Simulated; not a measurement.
**Hf_Zn in ZnS (F-43m), charge 0**

Wanted: the geometry of Hf_Zn at charge 0 in ZnS (F-43m), and the states that it brings. We take a cell of 54 host atoms with 1 Zn taken out and 1 Hf put in.

Calculated with an electronic-structure code; plane-wave PAW DFT, r2SCAN; relaxation and single points of a defect supercell.

## (1) The starting structure

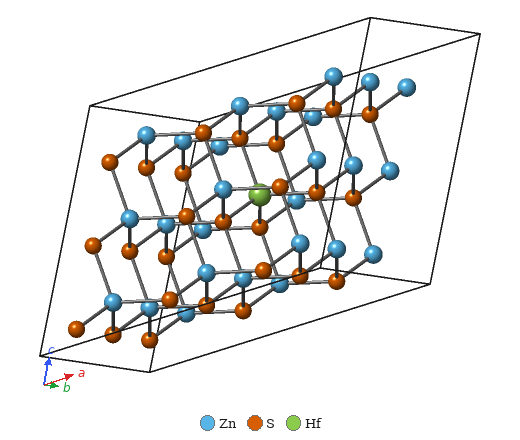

The starting structure, seen slightly off an axis (zinc blue, sulfur orange, hafnium green).

The cell holds 54 atoms: 26 Zn, 27 S and 1 Hf. Cell: a = 11.435 Å, b = 11.435 Å, c = 11.435 Å, α = 60.0°, β = 60.0°, γ = 60.0°. It derives from ZnS (space group F-43m). Nearest the centre at fractional (0.667, 0.333, 0.667): Hf47 at 0.00 Å, S22 at 2.33 Å, S40 at 2.33 Å, S24 at 2.33 Å, S28 at 2.33 Å, Zn43 at 3.81 Å, Zn35 at 3.81 Å, Zn11 at 3.81 Å.

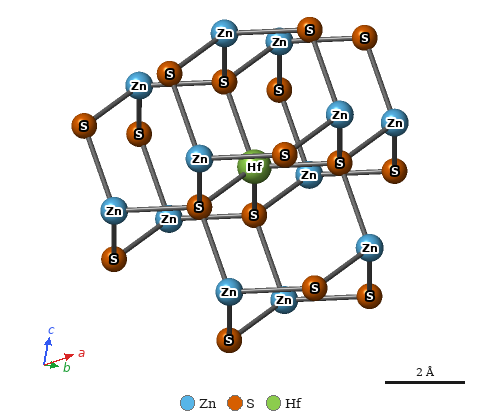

The atoms within 5 Å of the centre.

Known beforehand: the electronic dielectric constant, 6.09, and the static one, 9.21, computed on the host (DFPT, PBEsol, on the r2SCAN cell), and a cell off the functional's own equilibrium shifts the ionic part.

The cell's shortest repeat is 11.4 Å.

## (2) Relaxation, r2SCAN

Each atom starts 0.05 Å or so off its site in a random direction: a symmetric start keeps its symmetry, and would miss off-centre moves and Jahn–Teller distortions. Forces are taken at one point at (¼, ¼, ¼).

q0.relax/input.yaml reads:

```yaml
crystal:
  lattice:
    - [0.0, 8.08548368, 8.08548368]
    - [8.08548368, 0.0, 8.08548368]
    - [8.08548368, 8.08548368, 0.0]
  atoms:
    - { symbol: Zn, position: [0.0, 0.0, 0.0] }
    - { symbol: S, position: [0.25, 0.25, 0.25] }
    - { symbol: Zn, position: [0.0, 0.0, 0.33333333] }
    - { symbol: S, position: [0.25, 0.25, 0.58333333] }
    - { symbol: Zn, position: [0.0, 0.0, 0.66666667] }
    - { symbol: S, position: [0.25, 0.25, 0.91666667] }
    - { symbol: Zn, position: [0.0, 0.33333333, 0.0] }
    - { symbol: S, position: [0.25, 0.58333333, 0.25] }
    - { symbol: Zn, position: [0.0, 0.33333333, 0.33333333] }
    - { symbol: S, position: [0.25, 0.58333333, 0.58333333] }
    - { symbol: Zn, position: [0.0, 0.33333333, 0.66666667] }
    - { symbol: S, position: [0.25, 0.58333333, 0.91666667] }
    - { symbol: Zn, position: [0.0, 0.66666667, 0.0] }
    - { symbol: S, position: [0.25, 0.91666667, 0.25] }
    - { symbol: Zn, position: [0.0, 0.66666667, 0.33333333] }
    - { symbol: S, position: [0.25, 0.91666667, 0.58333333] }
    - { symbol: Zn, position: [0.0, 0.66666667, 0.66666667] }
    - { symbol: S, position: [0.25, 0.91666667, 0.91666667] }
    - { symbol: Zn, position: [0.33333333, 0.0, 0.0] }
    - { symbol: S, position: [0.58333333, 0.25, 0.25] }
    - { symbol: Zn, position: [0.33333333, 0.0, 0.33333333] }
    - { symbol: S, position: [0.58333333, 0.25, 0.58333333] }
    - { symbol: Zn, position: [0.33333333, 0.0, 0.66666667] }
    - { symbol: S, position: [0.58333333, 0.25, 0.91666667] }
    - { symbol: Zn, position: [0.33333333, 0.33333333, 0.0] }
    - { symbol: S, position: [0.58333333, 0.58333333, 0.25] }
    - { symbol: Zn, position: [0.33333333, 0.33333333, 0.33333333] }
    - { symbol: S, position: [0.58333333, 0.58333333, 0.58333333] }
    - { symbol: Zn, position: [0.33333333, 0.33333333, 0.66666667] }
    - { symbol: S, position: [0.58333333, 0.58333333, 0.91666667] }
    - { symbol: Zn, position: [0.33333333, 0.66666667, 0.0] }
    - { symbol: S, position: [0.58333333, 0.91666667, 0.25] }
    - { symbol: Zn, position: [0.33333333, 0.66666667, 0.33333333] }
    - { symbol: S, position: [0.58333333, 0.91666667, 0.58333333] }
    - { symbol: Zn, position: [0.33333333, 0.66666667, 0.66666667] }
    - { symbol: S, position: [0.58333333, 0.91666667, 0.91666667] }
    - { symbol: Zn, position: [0.66666667, 0.0, 0.0] }
    - { symbol: S, position: [0.91666667, 0.25, 0.25] }
    - { symbol: Zn, position: [0.66666667, 0.0, 0.33333333] }
    - { symbol: S, position: [0.91666667, 0.25, 0.58333333] }
    - { symbol: Zn, position: [0.66666667, 0.0, 0.66666667] }
    - { symbol: S, position: [0.91666667, 0.25, 0.91666667] }
    - { symbol: Zn, position: [0.66666667, 0.33333333, 0.0] }
    - { symbol: S, position: [0.91666667, 0.58333333, 0.25] }
    - { symbol: Zn, position: [0.66666667, 0.33333333, 0.33333333] }
    - { symbol: S, position: [0.91666667, 0.58333333, 0.58333333] }
    - { symbol: Hf, position: [0.66666667, 0.33333333, 0.66666667] }
    - { symbol: S, position: [0.91666667, 0.58333333, 0.91666667] }
    - { symbol: Zn, position: [0.66666667, 0.66666667, 0.0] }
    - { symbol: S, position: [0.91666667, 0.91666667, 0.25] }
    - { symbol: Zn, position: [0.66666667, 0.66666667, 0.33333333] }
    - { symbol: S, position: [0.91666667, 0.91666667, 0.58333333] }
    - { symbol: Zn, position: [0.66666667, 0.66666667, 0.66666667] }
    - { symbol: S, position: [0.91666667, 0.91666667, 0.91666667] }
  host:
    repeats: [3, 3, 3]
    atoms:
      - { symbol: Zn, position: [0.0, 0.0, 0.0] }
      - { symbol: S, position: [0.75, 0.75, 0.75] }
basis:
  ecutwfc: 500
  xc_grid: 2
hamiltonian:
  xc: r2scan
  pseudopotentials: { kind: paw, paw: { folder: soft_1 } }
kpoints:
  mp_grid: { grid: [1, 1, 1], shift: [0.25, 0.25, 0.25] }
scf:
  occupations: { method: fixed }
  max_iter: 80
output:
  forces: true
  charged_corrections:
    epsilon: 6.09
    static_epsilon: 9.21
    defect_position: [0.666667, 0.333333, 0.666667]
relax:
  f_tol: 0.02
  max_steps: 80
  random_displacement: { amplitude: 0.05, seed: 2747 }
checkpoint:
  write: "../q0.relax.run"
  compress: false
  write_wavefunctions: true
  write_every: 100000
```

Command:

```bash
$ dft run input.yaml --threads 4 --pin off --max-ram 15073MiB --backend cpu --events-out ev --progress --plain --runs-dir out
```

Numbers of over 12 decimals in the logs are rounded to 6 here.

The log of the run:

```text
[... repeated set-up lines and file paths are left out, and long positions are rounded to six places ...]
Engine: dft, x86_64-unknown-linux-gnu
Pseudopotentials: kind: paw
Pseudopotential: Zn, paw, valence charge 12, recommended cutoff 500 eV (meta_gga), soft_1/Zn.paw
Pseudopotential: S, paw, valence charge 6, recommended cutoff 500 eV (meta_gga), soft_1/S.paw
Pseudopotential: Hf, paw, valence charge 26, recommended cutoff 500 eV (meta_gga), soft_1/Hf.paw
Functional definition: r2SCAN
  parameter k0 = 0.174
  parameter k1 = 0.065
  parameter a1 = 4.9479
  exchange = r2scan_x(k0 = k0, k1 = k1, a1 = a1)
  correlation = r2scan_c
Crystal: 54 atoms, lattice volume = 1057.178 Å³
Basis set: ecut = 500 eV, 26813 PW (Γ), exchange–correlation on 180×180×180 points (8 copies of the dense FFT grid, shifted against one another)
Bands: 304, of which v1, the nominal top of the filled ones, is band 250 counted from 1 (249 counted from 0)
Symmetry: 1 space group operations
k-points: 1
Non-local potential: Zn, projectors of the file, l = 0: 2, l = 1: 2, l = 2: 3, l = 3: 1
Non-local potential: S, projectors of the file, l = 0: 2, l = 1: 2, l = 2: 1
Non-local potential: Hf, projectors of the file, l = 0: 3, l = 1: 2, l = 2: 2, l = 3: 3
PAW form: soft (Blöchl's): semilocal exchange-correlation on the pseudo side does not see the compensation charge
PAW frozen core: Zn, regenerated for the run's functional (the file was generated under x = pbe(κ = 0.804, μ = 0.219515), c = pbe(β = 0.066725))
PAW frozen core: S, regenerated for the run's functional (the file was generated under x = pbe(κ = 0.804, μ = 0.219515), c = pbe(β = 0.066725))
PAW frozen core: Hf, regenerated for the run's functional (the file was generated under x = pbe(κ = 0.804, μ = 0.219515), c = pbe(β = 0.066725))
PAW one-centre angular grid: Zn, 590 points (default); XC on 160 Gauss nodes
PAW one-centre angular grid: S, 302 points (default); XC on 160 Gauss nodes
PAW one-centre angular grid: Hf, 974 points (default); XC on 224 Gauss nodes
Initial density: superposition of atomic densities (chi_scale 0.1, normalization cell, long waves kept (reshape's long-wave potential 0.21 eV rms))
Initial wavefunctions: pseudopotential atomic-orbital guess
Functional: x = r2scan, c = r2scan; τ floored in thin density (d = 2e-4 eV/Å³)
SCF iter   1: F=—  HF=-126716.899182 eV  |F-HF|=—  |Δ(HF+E_count)|=         —  Δρ=6.17e-2  dr2=7.77e1  dr2_τ=2.51e0  ethr=3.10e-3  ⟨swp⟩=5.0  Hψ=1101  notcnv=0  defer=50
preconditioner: auto → Resta (q_TF=auto, 2.408 Å⁻¹)  ε∞=5.7  [insulator: Δε(μ)=0.041 eV  Ē_g=11.747 eV  n_scr=258 (ndim 8)  ℏωp=25.3 eV  f_vac=0.000  ε∞_Penn≈5.7]
SCF iter   2: F=—  HF=-126706.107469 eV  |F-HF|=—  |Δ(HF+E_count)|=    1.08e1  Δρ=2.27e-2  dr2=5.28e0  dr2_τ=2.06e0  ethr=3.10e-3  ⟨swp⟩=4.0  Hψ=818  notcnv=0  defer=51
SCF iter   3: F=—  HF=-126705.797728 eV  |F-HF|=—  |Δ(HF+E_count)|=   3.10e-1  Δρ=1.58e-2  dr2=2.53e0  dr2_τ=1.20e-1  ethr=1.06e-3  ⟨swp⟩=5.0  Hψ=821  notcnv=0  defer=52
SCF iter   4: F=—  HF=-126705.621072 eV  |F-HF|=—  |Δ(HF+E_count)|=   1.77e-1  Δρ=9.14e-3  dr2=8.49e-1  dr2_τ=5.77e-2  ethr=5.06e-4  ⟨swp⟩=2.0  Hψ=586  notcnv=0  defer=52
SCF iter   5: F=—  HF=-126705.758183 eV  |F-HF|=—  |Δ(HF+E_count)|=   1.37e-1  Δρ=8.39e-3  dr2=7.62e-1  dr2_τ=5.89e-2  ethr=1.70e-4  ⟨swp⟩=2.0  Hψ=509  notcnv=0  defer=52
SCF iter   6: F=—  HF=-126705.706930 eV  |F-HF|=—  |Δ(HF+E_count)|=   5.13e-2  Δρ=5.72e-3  dr2=3.58e-1  dr2_τ=1.24e-2  ethr=1.52e-4  ⟨swp⟩=2.0  Hψ=509  notcnv=0  defer=52
SCF iter   7: F=—  HF=-126705.699584 eV  |F-HF|=—  |Δ(HF+E_count)|=   7.35e-3  Δρ=5.63e-3  dr2=2.94e-1  dr2_τ=1.75e-2  ethr=7.17e-5  ⟨swp⟩=2.0  Hψ=509  notcnv=0  defer=52
SCF iter   8: F=—  HF=-126705.713725 eV  |F-HF|=—  |Δ(HF+E_count)|=   1.41e-2  Δρ=6.41e-3  dr2=5.33e-1  dr2_τ=1.99e-2  ethr=5.89e-5  ⟨swp⟩=2.0  Hψ=509  notcnv=0  defer=52
SCF iter   9: F=—  HF=-126705.700506 eV  |F-HF|=—  |Δ(HF+E_count)|=   1.32e-2  Δρ=4.54e-3  dr2=2.10e-1  dr2_τ=8.84e-3  ethr=5.89e-5  ⟨swp⟩=2.0  Hψ=259  notcnv=0  defer=52
SCF iter  10: F=—  HF=-126705.698537 eV  |F-HF|=—  |Δ(HF+E_count)|=   1.97e-3  Δρ=3.23e-3  dr2=1.17e-1  dr2_τ=4.61e-3  ethr=4.21e-5  ⟨swp⟩=2.0  Hψ=335  notcnv=0  defer=51
SCF iter  11: F=—  HF=-126705.696272 eV  |F-HF|=—  |Δ(HF+E_count)|=   2.27e-3  Δρ=2.92e-3  dr2=8.03e-2  dr2_τ=3.71e-3  ethr=2.35e-5  ⟨swp⟩=2.0  Hψ=259  notcnv=0  defer=51
SCF iter  12: F=—  HF=-126705.696745 eV  |F-HF|=—  |Δ(HF+E_count)|=   4.73e-4  Δρ=2.22e-3  dr2=4.94e-2  dr2_τ=2.53e-3  ethr=1.61e-5  ⟨swp⟩=2.0  Hψ=509  notcnv=0  defer=52
SCF iter  13: F=—  HF=-126705.696263 eV  |F-HF|=—  |Δ(HF+E_count)|=   4.82e-4  Δρ=1.96e-3  dr2=3.63e-2  dr2_τ=6.23e-4  ethr=9.88e-6  ⟨swp⟩=1.0  Hψ=257  notcnv=0  defer=52
SCF iter  14: F=—  HF=-126705.695852 eV  |F-HF|=—  |Δ(HF+E_count)|=   4.11e-4  Δρ=2.78e-4  dr2=7.96e-4  dr2_τ=2.27e-5  ethr=7.27e-6  ⟨swp⟩=1.0  Hψ=257  notcnv=0  defer=48
SCF iter  15: F=—  HF=-126705.696606 eV  |F-HF|=—  |Δ(HF+E_count)|=   7.53e-4  Δρ=8.80e-5  dr2=2.21e-4  dr2_τ=6.83e-6  ethr=1.59e-7  ⟨swp⟩=2.0  Hψ=506  notcnv=0  defer=47
SCF iter  16: F=—  HF=-126705.696597 eV  |F-HF|=—  |Δ(HF+E_count)|=   8.36e-6  Δρ=1.19e-4  dr2=1.30e-4  dr2_τ=7.27e-6  ethr=4.41e-8  ⟨swp⟩=2.0  Hψ=507  notcnv=0  defer=47
SCF iter  17: F=—  HF=-126705.696600 eV  |F-HF|=—  |Δ(HF+E_count)|=   2.62e-6  Δρ=1.88e-4  dr2=3.75e-4  dr2_τ=1.25e-5  ethr=2.60e-8  ⟨swp⟩=3.0  Hψ=504  notcnv=0  defer=47  recentre
SCF iter  18: F=—  HF=-126705.696596 eV  |F-HF|=—  |Δ(HF+E_count)|=   4.04e-6  Δρ=8.36e-5  dr2=6.42e-5  dr2_τ=2.56e-6  ethr=2.60e-8  ⟨swp⟩=2.0  Hψ=258  notcnv=0  defer=47
SCF iter  19: F=—  HF=-126705.696595 eV  |F-HF|=—  |Δ(HF+E_count)|=   3.32e-7  Δρ=4.85e-5  dr2=2.43e-5  dr2_τ=8.85e-7  ethr=1.28e-8  ⟨swp⟩=1.0  Hψ=257  notcnv=0  defer=47
SCF iter  20: F=-126705.696595 eV  HF=-126705.696595 eV  |F-HF|=3.21e-7  |Δ(HF+E_count)|=   1.80e-7  Δρ=1.07e-5  dr2=1.13e-6  dr2_τ=4.18e-8  ethr=2.00e-9  ⟨swp⟩=3.0  Hψ=1065  notcnv=0
SCF 1 converged in 20 iterations: F = -126705.696595 eV  dr2 = 1.13e-6
  greatest PAW one-centre occupation: 0.998 electrons in one spin orbital (limit 2), on the Hf atom at site 46 (counted from 0), in its partial waves of l = 3
relax step   1: F+E_penalty+E_count = -126705.69659489 eV  Δ(F+E_penalty+E_count) = +0.000e0 eV  max|allowed force component| = 1.433e0 eV/Å  Δτ_max = 0.0000 Å  (20 SCF iters, dr2 threshold 1.00e-5 eV, accepted)
[... the SCF cycles and remarks between the steps are left out from here to the last step ...]
relax step   2: F+E_penalty+E_count = -126706.42643530 eV  Δ(F+E_penalty+E_count) = -7.298e-1 eV  max|allowed force component| = 3.596e-1 eV/Å  Δτ_max = 0.1388 Å  (27 SCF iters, dr2 threshold 1.00e-4 eV, accepted)
relax step   3: F+E_penalty+E_count = -126706.57242882 eV  Δ(F+E_penalty+E_count) = -1.460e-1 eV  max|allowed force component| = 5.909e-1 eV/Å  Δτ_max = 0.2000 Å  (11 SCF iters, dr2 threshold 8.08e-6 eV, accepted)
relax step   4: F+E_penalty+E_count = -126706.63164317 eV  Δ(F+E_penalty+E_count) = -5.921e-2 eV  max|allowed force component| = 1.329e-1 eV/Å  Δτ_max = 0.0636 Å  (7 SCF iters, dr2 threshold 2.20e-5 eV, accepted)
relax step   5: F+E_penalty+E_count = -126706.66454383 eV  Δ(F+E_penalty+E_count) = -3.290e-2 eV  max|allowed force component| = 2.143e-1 eV/Å  Δτ_max = 0.1419 Å  (10 SCF iters, dr2 threshold 1.10e-6 eV, accepted)
relax step   6: F+E_penalty+E_count = -126706.67424249 eV  Δ(F+E_penalty+E_count) = -9.699e-3 eV  max|allowed force component| = 1.363e-1 eV/Å  Δτ_max = 0.0346 Å  (8 SCF iters, dr2 threshold 2.87e-6 eV, accepted)
relax step   7: F+E_penalty+E_count = -126706.67733958 eV  Δ(F+E_penalty+E_count) = -3.097e-3 eV  max|allowed force component| = 3.075e-2 eV/Å  Δτ_max = 0.0170 Å  (6 SCF iters, dr2 threshold 7.53e-6 eV, accepted)
SCF iter   1: F=—  HF=-126706.674370 eV  |F-HF|=—  |Δ(HF+E_count)|=         —  Δρ=4.57e-4  dr2=2.62e-3  dr2_τ=4.85e-3  ethr=7.57e-6  ⟨swp⟩=5.0  Hψ=698  notcnv=0  defer=52
SCF iter   2: F=—  HF=-126706.677188 eV  |F-HF|=—  |Δ(HF+E_count)|=   2.82e-3  Δρ=2.13e-4  dr2=6.11e-4  dr2_τ=6.78e-5  ethr=5.23e-7  ⟨swp⟩=3.0  Hψ=587  notcnv=0  defer=52
SCF iter   3: F=—  HF=-126706.677221 eV  |F-HF|=—  |Δ(HF+E_count)|=   3.31e-5  Δρ=1.28e-4  dr2=1.81e-4  dr2_τ=1.71e-5  ethr=1.22e-7  ⟨swp⟩=2.0  Hψ=506  notcnv=0  defer=52
SCF iter   4: F=—  HF=-126706.677226 eV  |F-HF|=—  |Δ(HF+E_count)|=   5.86e-6  Δρ=4.73e-5  dr2=2.07e-5  dr2_τ=7.55e-7  ethr=3.63e-8  ⟨swp⟩=2.0  Hψ=506  notcnv=0  defer=52
SCF iter   5: F=—  HF=-126706.677917 eV  |F-HF|=—  |Δ(HF+E_count)|=   6.90e-4  Δρ=1.81e-5  dr2=4.81e-6  dr2_τ=1.97e-7  ethr=4.14e-9  ⟨swp⟩=2.0  Hψ=504  notcnv=0  defer=50
SCF iter   6: F=—  HF=-126706.677916 eV  |F-HF|=—  |Δ(HF+E_count)|=   2.18e-7  Δρ=8.06e-6  dr2=7.08e-7  dr2_τ=1.60e-8  ethr=9.62e-10  ⟨swp⟩=2.0  Hψ=504  notcnv=0  defer=50
SCF iter   7: F=—  HF=-126706.677917 eV  |F-HF|=—  |Δ(HF+E_count)|=   3.21e-7  Δρ=4.51e-6  dr2=1.95e-7  dr2_τ=5.17e-9  ethr=1.42e-10  ⟨swp⟩=2.0  Hψ=504  notcnv=0  defer=50
SCF iter   8: F=-126706.677917 eV  HF=-126706.677917 eV  |F-HF|=1.05e-7  |Δ(HF+E_count)|=   3.83e-8  Δρ=3.23e-6  dr2=7.86e-8  dr2_τ=2.48e-9  ethr=2.00e-11  ⟨swp⟩=5.0  Hψ=1263  notcnv=0
SCF 8 converged in 8 iterations: F = -126706.677917 eV  dr2 = 7.86e-8
relax step   8: F+E_penalty+E_count = -126706.67791668 eV  Δ(F+E_penalty+E_count) = -5.771e-4 eV  max|allowed force component| = 1.389e-2 eV/Å  Δτ_max = 0.0056 Å  (8 SCF iters, accepted)
NSCF: frozen V_eff on 1 k-points
the band table was solved once a step of the walk had ended and its energy, with any forces and stress, was formed, with the checks that follow a solve (1461 applications of the Hamiltonian). They found nothing against the state; [...]
iter 1 solved again at ethr=1.59e-11 eV; its pass at ethr=3.10e-3 eV (dr2=7.94e-8 eV) is discarded
SCF iter   1: F=—  HF=-126706.677917 eV  |F-HF|=—  |Δ(HF+E_count)|=         —  Δρ=3.23e-6  dr2=7.87e-8  dr2_τ=2.49e-9  ethr=1.59e-11  ⟨swp⟩=2.0  Hψ=849  notcnv=0
SCF iter   2: F=-126706.677917 eV  HF=-126706.677917 eV  |F-HF|=1.61e-8  |Δ(HF+E_count)|=   2.56e-8  Δρ=1.27e-6  dr2=1.83e-8  dr2_τ=1.65e-9  ethr=1.57e-11  ⟨swp⟩=5.0  Hψ=1065  notcnv=0
SCF 9 converged in 2 iterations: F = -126706.677917 eV  dr2 = 1.83e-8
NSCF: frozen V_eff on 1 k-points
the band table was solved once a step of the walk had ended and its energy, with any forces and stress, was formed, with the checks that follow a solve (938 applications of the Hamiltonian). They found nothing against the state; [...]
SCF converged after 2 iterations
Free energy (F): -126706.677917 eV
Harris-Foulkes:  -126706.677917 eV  (|F-HF|=1.61e-8)
Internal energy: -126706.677917 eV  (E = F + TS)
E sigma→0 (E₀):  -126706.677917 eV
Fermi energy:    8.650892 eV
--- Per-component energies (eV) ---
  E_band       = -225.739843
  E_kinetic    = 7078.988296
  E_local      = -67749.445700  (includes V_loc(G=0)·N_el)
  E_nonlocal   = 22471.014433
  E_hartree    = 26742.602196
  E_xc         = -4342.206889
  E_vxc        = -4026.935580  (∫ρ·V_xc dr)
  E_paw        = -74205.176406  (= ΣΔE_a)
  E_vpaw       = -11680.161726  (= ΣTr[D̂ρ^β])
  E_aug_tail   = 0.001922  (compensation charges beyond the density's cutoff)
  E_vtau       = 195.611220  (kinetic-family band-sum trace: ∫τ·v_τ [+ j·A + Jᵃ·Aᵃ] dr)
  E_ewald      = -36695.065584
  E_core_change = -7.390186  (= ΣΔE_core)
  E_smearing   = -0.000000  (= −TS)
  E_closure    = 0.000000  (closes the sum)
  Σ components = -126706.677917   (vs F -126706.677917, Δ=0.00e0)
--- Forces (eV/Å), atoms counted from 1 ---
  atom   1  Zn    -0.00280900    -0.00220849    -0.00258585
  atom   2  S     -0.00007455     0.00350333     0.00195105
  [... 8 atoms left out ...]
  atom  11  Zn    -0.00130770    -0.00318791     0.00139080
  [... 10 atoms left out ...]
  atom  22  S      0.00090190    -0.00488545    -0.00007509
  [... 1 atom left out ...]
  atom  24  S     -0.00994494     0.00272306     0.00805425
  atom  25  Zn    -0.00184742    -0.00398659     0.00301427
  [... 2 atoms left out ...]
  atom  28  S     -0.00602830    -0.00475252    -0.00496199
  [... 6 atoms left out ...]
  atom  35  Zn    -0.00162526     0.00385105    -0.00538440
  [... 4 atoms left out ...]
  atom  40  S      0.00291875     0.00137953    -0.00292303
  [... 2 atoms left out ...]
  atom  43  Zn    -0.00006120    -0.00279054    -0.00101246
  [... 3 atoms left out ...]
  atom  47  Hf     0.01388625     0.00990764     0.00057676
  [... 5 atoms left out ...]
  atom  53  Zn     0.00617480     0.00170857     0.00720478
  [... 1 atom left out ...]
  max |Σ_I F_I| component: 1.46e-4 eV/Å
--- Band table (eV) ---
  k-point 0: bands = ["-56.6196", "-24.9457", "-24.6642", "-24.4338", [... 296 left out ...] "12.9640", "12.9744", "13.0364", "13.1231"]
--- Relaxed structure (8 steps of the walk, 8 accepted, 0 SCFs on fresh bases) ---
  F+E_penalty+E_count = -126706.67791668 eV   max|allowed force component| = 1.389e-2 eV/Å
  atoms:
    - { symbol: Zn, position: [0.002731, -0.002909, 0.003054] }
    - { symbol: S, position: [0.248955, 0.249875, 0.249379] }
    [... 8 atoms left out ...]
    - { symbol: Zn, position: [-0.002640, 0.328795, 0.671911] }
    [... 10 atoms left out ...]
    - { symbol: S, position: [0.571228, 0.247926, 0.571483] }
    [... 1 atom left out ...]
    - { symbol: S, position: [0.592717, 0.248371, 0.906632] }
    - { symbol: Zn, position: [0.343627, 0.328002, -0.002587] }
    [... 2 atoms left out ...]
    - { symbol: S, position: [0.569648, 0.620980, 0.569908] }
    [... 6 atoms left out ...]
    - { symbol: Zn, position: [0.320313, 0.668581, 0.675491] }
    [... 4 atoms left out ...]
    - { symbol: S, position: [0.906402, 0.248176, 0.593178] }
    [... 2 atoms left out ...]
    - { symbol: Zn, position: [0.671509, 0.328832, -0.002315] }
    [... 3 atoms left out ...]
    - { symbol: Hf, position: [0.640441, 0.366661, 0.640535] }
    [... 5 atoms left out ...]
    - { symbol: Zn, position: [0.668643, 0.674039, 0.668949] }
    [... 1 atom left out ...]
```

Wall time 4 min (4 threads of Intel Xeon 6975P-C (Granite Rapids), shared host); peak memory 3 GiB.

(Part 1 of 2 ends here.)

[Logs are printed without paths, hosts, clocks, repeated set-up lines and the standing remarks that a program may print on its own settings, such as how far it seeks lower states.]

[Hosts, paths, dates, database ids (printed as entryN), source tags and the programs' standing remarks are cut or masked in the printed files.]

[A defect's name tells the site on which it was built; relaxed atoms can leave that site.]

[For some hosts the program warned that the k-mesh of the response run may be too coarse for force constants and the static dielectric constant; such warnings are not shown here.]
